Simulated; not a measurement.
# AlN (F-43m): Hf_Al, q = −1

One charge state (−1) of a substitutional impurity in AlN (F-43m), run in a cell of 54 host atoms with 1 Al taken out and 1 Hf put in.

Main program and level: unnamed code; plane-wave PAW DFT, r2SCAN and PBEsol; relaxation and single points of a defect supercell at fixed charge in a uniform background.

## (1) Starting point

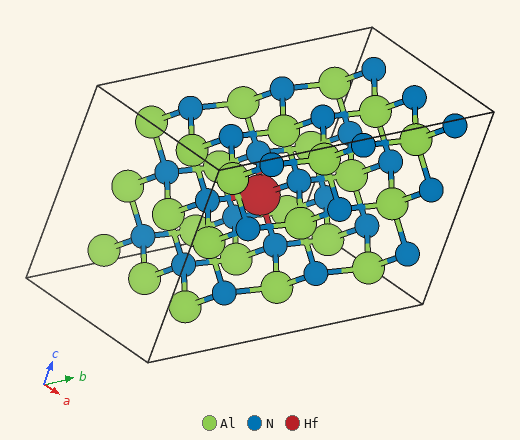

The starting structure, seen slightly off an axis (aluminium green, nitrogen blue, hafnium red).

The cell holds 54 atoms: 26 Al, 27 N and 1 Hf. Cell: a = 9.269 Å, b = 9.269 Å, c = 9.269 Å, α = 60.0°, β = 60.0°, γ = 60.0°. It derives from AlN (space group F-43m). Nearest the centre at fractional (0.333, 0.667, 0.667): Hf35 at 0.00 Å, N34 at 1.89 Å, N30 at 1.89 Å, N18 at 1.89 Å, N36 at 1.89 Å, Al23 at 3.09 Å, Al31 at 3.09 Å, Al5 at 3.09 Å. The cell carries charge −1.

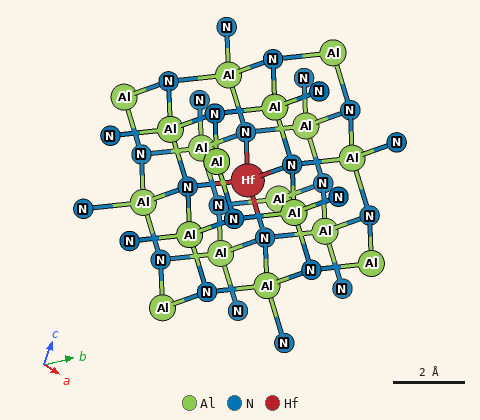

The atoms within 5 Å of the centre.

Structure file:

```xyz
54
Lattice="0.0000 6.5542 6.5542 6.5542 0.0000 6.5542 6.5542 6.5542 0.0000" Properties=species:S:1:pos:R:3 pbc="T T T"
Al    0.0000    0.0000    0.0000
N     1.0924    1.0924    1.0924
Al    2.1847    2.1847    0.0000
N     3.2771    3.2771    1.0924
Al    4.3695    4.3695    0.0000
N     5.4618    5.4618    1.0924
Al    2.1847    0.0000    2.1847
N     3.2771    1.0924    3.2771
Al    4.3695    2.1847    2.1847
N     5.4618    3.2771    3.2771
Al    6.5542    4.3695    2.1847
N     7.6466    5.4618    3.2771
Al    4.3695    0.0000    4.3695
N     5.4618    1.0924    5.4618
Al    6.5542    2.1847    4.3695
N     7.6466    3.2771    5.4618
Al    8.7389    4.3695    4.3695
N     9.8313    5.4618    5.4618
Al    0.0000    2.1847    2.1847
N     1.0924    3.2771    3.2771
Al    2.1847    4.3695    2.1847
N     3.2771    5.4618    3.2771
Al    4.3695    6.5542    2.1847
N     5.4618    7.6466    3.2771
Al    2.1847    2.1847    4.3695
N     3.2771    3.2771    5.4618
Al    4.3695    4.3695    4.3695
N     5.4618    5.4618    5.4618
Al    6.5542    6.5542    4.3695
N     7.6466    7.6466    5.4618
Al    4.3695    2.1847    6.5542
N     5.4618    3.2771    7.6466
Al    6.5542    4.3695    6.5542
N     7.6466    5.4618    7.6466
Hf    8.7389    6.5542    6.5542
N     9.8313    7.6466    7.6466
Al    0.0000    4.3695    4.3695
N     1.0924    5.4618    5.4618
Al    2.1847    6.5542    4.3695
N     3.2771    7.6466    5.4618
Al    4.3695    8.7389    4.3695
N     5.4618    9.8313    5.4618
Al    2.1847    4.3695    6.5542
N     3.2771    5.4618    7.6466
Al    4.3695    6.5542    6.5542
N     5.4618    7.6466    7.6466
Al    6.5542    8.7389    6.5542
N     7.6466    9.8313    7.6466
Al    4.3695    4.3695    8.7389
N     5.4618    5.4618    9.8313
Al    6.5542    6.5542    8.7389
N     7.6466    7.6466    9.8313
Al    8.7389    8.7389    8.7389
N     9.8313    9.8313    9.8313
```

Screening for the image-charge correction: ε∞ = 4.64, ε0 = 8.51, computed on the host (DFPT, PBEsol, on the r2SCAN cell), and a cell off the functional's own equilibrium shifts the ionic part.

The cell's shortest repeat is 9.3 Å.

## (2) Relaxing the atoms, r2SCAN

Random displacements of about 0.05 Å break the site symmetry at the start, so that the relaxation can reach a distorted minimum if there is one. Forces are taken at one point at (¼, ¼, ¼). The cell holds 1 electron more than the neutral one, with a uniform background that keeps it neutral on the whole.

qm1.relax/input.yaml

```yaml
crystal:
  lattice:
    - [0.0, 6.55418986, 6.55418986]
    - [6.55418986, 0.0, 6.55418986]
    - [6.55418986, 6.55418986, 0.0]
  atoms:
    - { symbol: Al, position: [0.0, 0.0, 0.0] }
    - { symbol: "N", position: [0.08333333, 0.08333333, 0.08333333] }
    - { symbol: Al, position: [0.0, 0.0, 0.33333333] }
    - { symbol: "N", position: [0.08333333, 0.08333333, 0.41666667] }
    - { symbol: Al, position: [0.0, 0.0, 0.66666667] }
    - { symbol: "N", position: [0.08333333, 0.08333333, 0.75] }
    - { symbol: Al, position: [0.0, 0.33333333, 0.0] }
    - { symbol: "N", position: [0.08333333, 0.41666667, 0.08333333] }
    - { symbol: Al, position: [0.0, 0.33333333, 0.33333333] }
    - { symbol: "N", position: [0.08333333, 0.41666667, 0.41666667] }
    - { symbol: Al, position: [0.0, 0.33333333, 0.66666667] }
    - { symbol: "N", position: [0.08333333, 0.41666667, 0.75] }
    - { symbol: Al, position: [0.0, 0.66666667, 0.0] }
    - { symbol: "N", position: [0.08333333, 0.75, 0.08333333] }
    - { symbol: Al, position: [0.0, 0.66666667, 0.33333333] }
    - { symbol: "N", position: [0.08333333, 0.75, 0.41666667] }
    - { symbol: Al, position: [0.0, 0.66666667, 0.66666667] }
    - { symbol: "N", position: [0.08333333, 0.75, 0.75] }
    - { symbol: Al, position: [0.33333333, 0.0, 0.0] }
    - { symbol: "N", position: [0.41666667, 0.08333333, 0.08333333] }
    - { symbol: Al, position: [0.33333333, 0.0, 0.33333333] }
    - { symbol: "N", position: [0.41666667, 0.08333333, 0.41666667] }
    - { symbol: Al, position: [0.33333333, 0.0, 0.66666667] }
    - { symbol: "N", position: [0.41666667, 0.08333333, 0.75] }
    - { symbol: Al, position: [0.33333333, 0.33333333, 0.0] }
    - { symbol: "N", position: [0.41666667, 0.41666667, 0.08333333] }
    - { symbol: Al, position: [0.33333333, 0.33333333, 0.33333333] }
    - { symbol: "N", position: [0.41666667, 0.41666667, 0.41666667] }
    - { symbol: Al, position: [0.33333333, 0.33333333, 0.66666667] }
    - { symbol: "N", position: [0.41666667, 0.41666667, 0.75] }
    - { symbol: Al, position: [0.33333333, 0.66666667, 0.0] }
    - { symbol: "N", position: [0.41666667, 0.75, 0.08333333] }
    - { symbol: Al, position: [0.33333333, 0.66666667, 0.33333333] }
    - { symbol: "N", position: [0.41666667, 0.75, 0.41666667] }
    - { symbol: Hf, position: [0.33333333, 0.66666667, 0.66666667] }
    - { symbol: "N", position: [0.41666667, 0.75, 0.75] }
    - { symbol: Al, position: [0.66666667, 0.0, 0.0] }
    - { symbol: "N", position: [0.75, 0.08333333, 0.08333333] }
    - { symbol: Al, position: [0.66666667, 0.0, 0.33333333] }
    - { symbol: "N", position: [0.75, 0.08333333, 0.41666667] }
    - { symbol: Al, position: [0.66666667, 0.0, 0.66666667] }
    - { symbol: "N", position: [0.75, 0.08333333, 0.75] }
    - { symbol: Al, position: [0.66666667, 0.33333333, 0.0] }
    - { symbol: "N", position: [0.75, 0.41666667, 0.08333333] }
    - { symbol: Al, position: [0.66666667, 0.33333333, 0.33333333] }
    - { symbol: "N", position: [0.75, 0.41666667, 0.41666667] }
    - { symbol: Al, position: [0.66666667, 0.33333333, 0.66666667] }
    - { symbol: "N", position: [0.75, 0.41666667, 0.75] }
    - { symbol: Al, position: [0.66666667, 0.66666667, 0.0] }
    - { symbol: "N", position: [0.75, 0.75, 0.08333333] }
    - { symbol: Al, position: [0.66666667, 0.66666667, 0.33333333] }
    - { symbol: "N", position: [0.75, 0.75, 0.41666667] }
    - { symbol: Al, position: [0.66666667, 0.66666667, 0.66666667] }
    - { symbol: "N", position: [0.75, 0.75, 0.75] }
  host:
    repeats: [3, 3, 3]
    atoms:
      - { symbol: Al, position: [0.0, 0.0, 0.0] }
      - { symbol: "N", position: [0.25, 0.25, 0.25] }
total_charge: -1
basis:
  ecutwfc: 500
  xc_grid: 2
hamiltonian:
  xc: r2scan
  pseudopotentials: { kind: paw, paw: { folder: soft_1 } }
kpoints:
  mp_grid: { grid: [1, 1, 1], shift: [0.25, 0.25, 0.25] }
scf:
  occupations: { method: fixed }
  max_iter: 60
output:
  forces: true
  charged_corrections:
    epsilon: 4.64
    static_epsilon: 8.51
    defect_position: [0.333333, 0.666667, 0.666667]
relax:
  f_tol: 0.02
  max_steps: 80
  random_displacement: { amplitude: 0.05, seed: 5149 }
checkpoint:
  write: "../qm1.relax.run"
  compress: false
  write_wavefunctions: true
  write_every: 100000
```

On the command line:

```sh
$ dft run input.yaml --threads 4 --pin off --max-ram 7536MiB --backend cpu --events-out ev --progress --plain --runs-dir out
```

Numbers of over 12 decimals in the logs are rounded to 6 here.

The program printed:

```text
[... repeated set-up lines and file paths are left out, and long positions are rounded to six places ...]
Engine: dft, x86_64-unknown-linux-gnu
Pseudopotentials: kind: paw
Pseudopotential: Al, paw, valence charge 3, recommended cutoff 500 eV (meta_gga), soft_1/Al.paw
Pseudopotential: N, paw, valence charge 5, recommended cutoff 500 eV (meta_gga), soft_1/N.paw
Pseudopotential: Hf, paw, valence charge 26, recommended cutoff 500 eV (meta_gga), soft_1/Hf.paw
Functional definition: r2SCAN
  parameter k0 = 0.174
  parameter k1 = 0.065
  parameter a1 = 4.9479
  exchange = r2scan_x(k0 = k0, k1 = k1, a1 = a1)
  correlation = r2scan_c
Crystal: 54 atoms, lattice volume = 563.102 Å³
Basis set: ecut = 500 eV, 14331 PW (Γ), exchange–correlation on 144×144×144 points (8 copies of the dense FFT grid, shifted against one another)
Bands: 174, of which v1, the nominal top of the filled ones, is band 120 counted from 1 (119 counted from 0)
Symmetry: 1 space group operations
k-points: 1
Non-local potential: Al, projectors of the file, l = 0: 2, l = 1: 2, l = 2: 1
Non-local potential: N, projectors of the file, l = 0: 2, l = 1: 2, l = 2: 1
Non-local potential: Hf, projectors of the file, l = 0: 3, l = 1: 2, l = 2: 2, l = 3: 3
PAW form: soft (Blöchl's): semilocal exchange-correlation on the pseudo side does not see the compensation charge
PAW frozen core: Al, regenerated for the run's functional (the file was generated under x = pbe(κ = 0.804, μ = 0.219515), c = pbe(β = 0.066725))
PAW frozen core: N, regenerated for the run's functional (the file was generated under x = pbe(κ = 0.804, μ = 0.219515), c = pbe(β = 0.066725))
PAW frozen core: Hf, regenerated for the run's functional (the file was generated under x = pbe(κ = 0.804, μ = 0.219515), c = pbe(β = 0.066725))
PAW one-centre angular grid: Al, 302 points (default); XC on 160 Gauss nodes
PAW one-centre angular grid: N, 302 points (default); XC on 160 Gauss nodes
PAW one-centre angular grid: Hf, 974 points (default); XC on 224 Gauss nodes
Initial density: superposition of atomic densities (chi_scale 0.1, normalization cell, long waves kept (reshape's long-wave potential 0.42 eV rms))
Initial wavefunctions: pseudopotential atomic-orbital guess
Functional: x = r2scan, c = r2scan; τ floored in thin density (d = 2e-4 eV/Å³)
SCF iter   1: F=—  HF=-40280.117864 eV  |F-HF|=—  |Δ(HF+E_count)|=         —  Δρ=1.37e-1  dr2=1.74e2  dr2_τ=1.61e1  ethr=3.10e-3  ⟨swp⟩=5.0  Hψ=586  notcnv=0  defer=50
preconditioner: auto → Resta (q_TF=auto, 2.367 Å⁻¹)  ε∞=3.3  [insulator: Δε(μ)=0.118 eV  Ē_g=15.672 eV  n_scr=136 (ndim 8)  ℏωp=23.8 eV  f_vac=0.000  ε∞_Penn≈3.3]
SCF iter   2: F=—  HF=-40239.683434 eV  |F-HF|=—  |Δ(HF+E_count)|=    4.04e1  Δρ=4.76e-2  dr2=9.94e0  dr2_τ=3.98e0  ethr=3.10e-3  ⟨swp⟩=4.0  Hψ=411  notcnv=0  defer=52
SCF iter   3: F=—  HF=-40241.378781 eV  |F-HF|=—  |Δ(HF+E_count)|=    1.70e0  Δρ=2.84e-2  dr2=2.89e0  dr2_τ=2.95e-1  ethr=3.10e-3  ⟨swp⟩=5.0  Hψ=328  notcnv=0  defer=49
SCF iter   4: F=—  HF=-40241.311282 eV  |F-HF|=—  |Δ(HF+E_count)|=   6.75e-2  Δρ=1.32e-2  dr2=6.40e-1  dr2_τ=5.72e-2  ethr=1.20e-3  ⟨swp⟩=2.0  Hψ=311  notcnv=0  defer=47
SCF iter   5: F=—  HF=-40241.357487 eV  |F-HF|=—  |Δ(HF+E_count)|=   4.62e-2  Δρ=2.42e-3  dr2=3.16e-2  dr2_τ=2.95e-3  ethr=2.67e-4  ⟨swp⟩=2.0  Hψ=220  notcnv=0  defer=52
SCF iter   6: F=—  HF=-40241.360638 eV  |F-HF|=—  |Δ(HF+E_count)|=   3.15e-3  Δρ=1.04e-3  dr2=9.44e-3  dr2_τ=5.43e-4  ethr=1.32e-5  ⟨swp⟩=3.0  Hψ=251  notcnv=0  defer=52
SCF iter   7: F=—  HF=-40241.360492 eV  |F-HF|=—  |Δ(HF+E_count)|=   1.45e-4  Δρ=3.93e-4  dr2=1.46e-3  dr2_τ=7.45e-5  ethr=3.93e-6  ⟨swp⟩=2.0  Hψ=296  notcnv=0  defer=52
SCF iter   8: F=—  HF=-40241.360680 eV  |F-HF|=—  |Δ(HF+E_count)|=   1.88e-4  Δρ=1.66e-4  dr2=1.70e-4  dr2_τ=1.23e-5  ethr=6.10e-7  ⟨swp⟩=2.0  Hψ=249  notcnv=0  defer=52
SCF iter   9: F=—  HF=-40241.360764 eV  |F-HF|=—  |Δ(HF+E_count)|=   8.35e-5  Δρ=7.84e-5  dr2=5.10e-5  dr2_τ=3.63e-6  ethr=7.07e-8  ⟨swp⟩=2.0  Hψ=249  notcnv=0  defer=52
SCF iter  10: F=-40241.360761 eV  HF=-40241.360762 eV  |F-HF|=1.52e-6  |Δ(HF+E_count)|=   1.76e-6  Δρ=2.43e-5  dr2=6.29e-6  dr2_τ=2.62e-7  ethr=4.17e-9  ⟨swp⟩=3.0  Hψ=517  notcnv=0
SCF 1 converged in 10 iterations: F = -40241.360761 eV  dr2 = 6.29e-6
  greatest PAW one-centre occupation: 0.998 electrons in one spin orbital (limit 2), on the Hf atom at site 34 (counted from 0), in its partial waves of l = 3
relax step   1: F+E_penalty+E_count = -40241.36076068 eV  Δ(F+E_penalty+E_count) = +0.000e0 eV  max|allowed force component| = 4.080e0 eV/Å  Δτ_max = 0.0000 Å  (10 SCF iters, dr2 threshold 1.00e-5 eV, accepted)
[...]
relax step   2: F+E_penalty+E_count = -40243.67328659 eV  Δ(F+E_penalty+E_count) = -2.313e0 eV  max|allowed force component| = 1.520e0 eV/Å  Δτ_max = 0.1627 Å  (7 SCF iters, dr2 threshold 1.00e-4 eV, accepted)
relax step   3: F+E_penalty+E_count = -40244.39014515 eV  Δ(F+E_penalty+E_count) = -7.169e-1 eV  max|allowed force component| = 1.450e0 eV/Å  Δτ_max = 0.2000 Å  (8 SCF iters, dr2 threshold 1.00e-4 eV, accepted)
[...]
relax step  13: F+E_penalty+E_count = -40244.85775488 eV  Δ(F+E_penalty+E_count) = -4.876e-2 eV  max|allowed force component| = 2.261e-1 eV/Å  Δτ_max = 0.0478 Å  (8 SCF iters, accepted)
relax step  14: F+E_penalty+E_count = -40244.88413956 eV  Δ(F+E_penalty+E_count) = -2.638e-2 eV  max|allowed force component| = 2.948e-1 eV/Å  Δτ_max = 0.1000 Å  (6 SCF iters, dr2 threshold 1.18e-5 eV, accepted)
relax step  15: F+E_penalty+E_count = -40244.89934755 eV  Δ(F+E_penalty+E_count) = -1.521e-2 eV  max|allowed force component| = 8.325e-2 eV/Å  Δτ_max = 0.0348 Å  (5 SCF iters, dr2 threshold 2.00e-5 eV, accepted)
relax step  16: F+E_penalty+E_count = -40244.90329617 eV  Δ(F+E_penalty+E_count) = -3.949e-3 eV  max|allowed force component| = 4.240e-2 eV/Å  Δτ_max = 0.0198 Å  (6 SCF iters, dr2 threshold 5.53e-7 eV, accepted)
relax step  17: F+E_penalty+E_count = -40244.90421599 eV  Δ(F+E_penalty+E_count) = -9.198e-4 eV  max|allowed force component| = 2.986e-2 eV/Å  Δτ_max = 0.0134 Å  (8 SCF iters, accepted)
[...]
relax step  18: F+E_penalty+E_count = -40244.90441695 eV  Δ(F+E_penalty+E_count) = -2.010e-4 eV  max|allowed force component| = 1.348e-2 eV/Å  Δτ_max = 0.0028 Å  (6 SCF iters, accepted)
NSCF: frozen V_eff on 1 k-points
the band table was solved once a step of the walk had ended and its energy, with any forces and stress, was formed, with the checks that follow a solve (957 applications of the Hamiltonian). They found nothing against the state; [...]
iter 1 solved again at ethr=7.63e-12 eV; its pass at ethr=3.10e-3 eV (dr2=1.83e-8 eV) is discarded
SCF iter   1: F=—  HF=-40244.904417 eV  |F-HF|=—  |Δ(HF+E_count)|=         —  Δρ=2.19e-6  dr2=1.83e-8  dr2_τ=1.45e-9  ethr=7.63e-12  ⟨swp⟩=1.0  Hψ=487  notcnv=0
SCF iter   2: F=-40244.904417 eV  HF=-40244.904417 eV  |F-HF|=3.18e-9  |Δ(HF+E_count)|=   6.77e-9  Δρ=1.37e-6  dr2=6.80e-9  dr2_τ=3.62e-10  ethr=7.63e-12  ⟨swp⟩=3.0  Hψ=418  notcnv=0
SCF 19 converged in 2 iterations: F = -40244.904417 eV  dr2 = 6.80e-9
NSCF: frozen V_eff on 1 k-points
the band table was solved once a step of the walk had ended and its energy, with any forces and stress, was formed, with the checks that follow a solve (661 applications of the Hamiltonian). They found nothing against the state; [...]
SCF converged after 2 iterations
Free energy (F): -40244.904417 eV
Harris-Foulkes:  -40244.904417 eV  (|F-HF|=3.18e-9)
Internal energy: -40244.904417 eV  (E = F + TS)
E sigma→0 (E₀):  -40244.904417 eV
Fermi energy:    11.000954 eV
--- Per-component energies (eV) ---
  E_band       = 180.898004
  E_kinetic    = 4684.760220
  E_local      = -15822.573543  (includes V_loc(G=0)·N_el)
  E_nonlocal   = 1230.498631
  E_hartree    = 7046.939656
  E_xc         = -2831.250480
  E_vxc        = -3451.992696  (∫ρ·V_xc dr)
  E_paw        = -23587.708347  (= ΣΔE_a)
  E_vpaw       = -736.919200  (= ΣTr[D̂ρ^β])
  E_aug_tail   = 0.000013  (compensation charges beyond the density's cutoff)
  E_vtau       = 183.246107  (kinetic-family band-sum trace: ∫τ·v_τ [+ j·A + Jᵃ·Aᵃ] dr)
  E_ewald      = -10963.531062
  E_core_change = -2.039506  (= ΣΔE_core)
  E_smearing   = -0.000000  (= −TS)
  E_closure    = -0.000000  (closes the sum)
  E_deformation_potential = -17.769114  (in the stress; not in F)
  Σ components = -40244.904417   (vs F -40244.904417, Δ=0.00e0)
--- Forces (eV/Å), atoms counted from 1 ---
  atom   1  Al    -0.00155352    -0.00122815     0.00144376
  atom   2  N      0.00080414    -0.00081922     0.00026943
  [... 2 atoms left out ...]
  atom   5  Al    -0.00434073    -0.00188062     0.00204470
  [... 7 atoms left out ...]
  atom  13  Al    -0.00275741    -0.00525759    -0.00454619
  [... 4 atoms left out ...]
  atom  18  N     -0.00275168    -0.00028555    -0.00658090
  [... 4 atoms left out ...]
  atom  23  Al    -0.00007924    -0.00551930     0.00471977
  [... 6 atoms left out ...]
  atom  30  N     -0.00229218     0.00337942    -0.00168106
  atom  31  Al     0.00633175     0.00902159     0.00419116
  [... 2 atoms left out ...]
  atom  34  N     -0.00192659     0.00017991    -0.00617829
  atom  35  Hf    -0.01059690    -0.01335247     0.00869439
  atom  36  N      0.00149413     0.01173358     0.00030629
  [... 16 atoms left out ...]
  atom  53  Al    -0.00153844     0.00028939     0.00117103
  [... 1 atom left out ...]
  max |Σ_I F_I| component: 9.49e-3 eV/Å
--- Charged-cell corrections in eV (Makov–Payne, q = -1.000 e, ε = 8.510) ---
  F (periodic)     = -40244.904417  (uncorrected; the corrections below are reported, never added to it)
  E_corr1          = +0.295917  (monopole, q²α_M/2εL)
  F Makov-Payne    = -40244.608500  (F + E_corr1; no measured alignment; for a localised charge, not one spread in a band: unchecked)
  no potential alignment in this run, which stands beside a crystal: run the host's input off dft write-host-input, and read the two finished runs by dft place-levels (neither reads a slab, a wire or a sheet, whose cell leaves a vacuum)
--- Band table (eV) ---
  k-point 0: bands = ["-53.6295", "-22.0114", "-22.0111", "-21.6413", [... 166 left out ...] "18.6428", "18.7161", "18.8112", "18.9726"]
--- Relaxed structure (18 steps of the walk, 15 accepted, 0 SCFs on fresh bases) ---
  F+E_penalty+E_count = -40244.90441695 eV   max|allowed force component| = 1.348e-2 eV/Å
  atoms:
    - { symbol: Al, position: [-0.001943, 0.000109, 0.002869] }
    - { symbol: N, position: [0.083911, 0.083761, 0.082244] }
    [... 2 atoms left out ...]
    - { symbol: Al, position: [-0.005006, 0.006378, 0.664121] }
    [... 7 atoms left out ...]
    - { symbol: Al, position: [0.021932, 0.657735, -0.004394] }
    [... 4 atoms left out ...]
    - { symbol: N, position: [0.061350, 0.763891, 0.746804] }
    [... 4 atoms left out ...]
    - { symbol: Al, position: [0.333716, 0.005576, 0.664793] }
    [... 6 atoms left out ...]
    - { symbol: N, position: [0.429869, 0.395355, 0.746777] }
    - { symbol: Al, position: [0.323362, 0.657342, -0.003095] }
    [... 2 atoms left out ...]
    - { symbol: N, position: [0.422415, 0.756345, 0.395484] }
    - { symbol: Hf, position: [0.327917, 0.661934, 0.682714] }
    - { symbol: N, position: [0.428220, 0.762259, 0.746971] }
    [... 16 atoms left out ...]
    - { symbol: Al, position: [0.671595, 0.667700, 0.664792] }
    [... 1 atom left out ...]
```

Elapsed: 2.9 min, on 4 threads of Intel Xeon Platinum 8259CL at 2.50GHz (Skylake/Cascade Lake), shared host; peak memory 1.3 GiB; 10 min of CPU time.

[end of part 1 of 2]

[Logs are printed without paths, hosts, clocks, repeated set-up lines and the standing remarks that a program may print on its own settings, such as how far it seeks lower states.]

[Hosts, paths, dates, database ids (printed as entryN), source tags and the programs' standing remarks are cut or masked in the printed files.]

[A defect's name tells the site on which it was built; relaxed atoms can leave that site.]

[For some hosts the program warned that the k-mesh of the response run may be too coarse for force constants and the static dielectric constant; such warnings are not shown here.]
